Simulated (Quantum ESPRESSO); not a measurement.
# Zone-centre vibrations of AlAs

AlAs (space group F4̄3m, No. 216), with a = 5.680 Å. The modes were computed with PBEsol in Quantum ESPRESSO (a plane-wave cutoff of 544 eV and 8 × 8 × 8 k-points), at the computed lattice constants. Each line is drawn with a width of 10 cm⁻¹, chosen for the plot; the lines are those of transverse modes, and the longitudinal ones of polar modes lie higher.

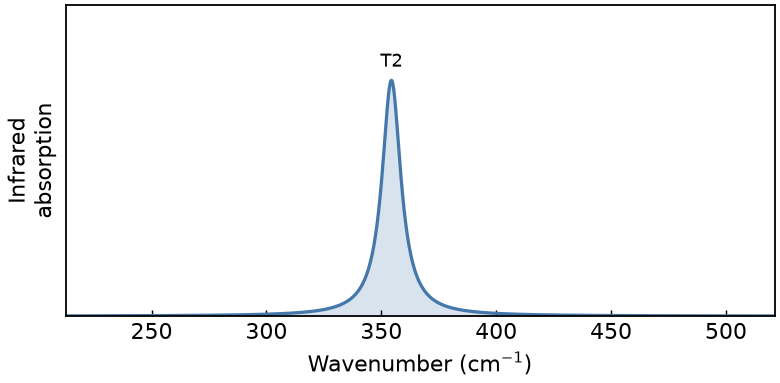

With two atoms in the primitive cell there are 3 optical modes. The two transverse ones lie at 354.4 cm⁻¹; the longitudinal one is lifted by its electric field.

Wall times in the study that this comes from, which may hold more runs than are used here (PBEsol, AlAs, 2 atoms, k-mesh 8×8×8, cutoff 40 Ry), on shared hosts:

| program | run | hardware | wall time |
| --- | --- | --- | --- |
| Quantum ESPRESSO's pw.x | SCF | 4 MPI ranks of Arm Neoverse V1 | 3 s |
| Quantum ESPRESSO's ph.x | phonons by linear response | 4 MPI ranks of Arm Neoverse V1 | 28 s |
| Quantum ESPRESSO's dynmat.x | zone-centre modes, IR and Raman | 1 thread of Arm Neoverse V1 | 0.45 s |

Each time is that of one step. Some steps read the files of earlier runs, which need not all be listed here.

[This study's Quantum ESPRESSO runs used version 7.5.]
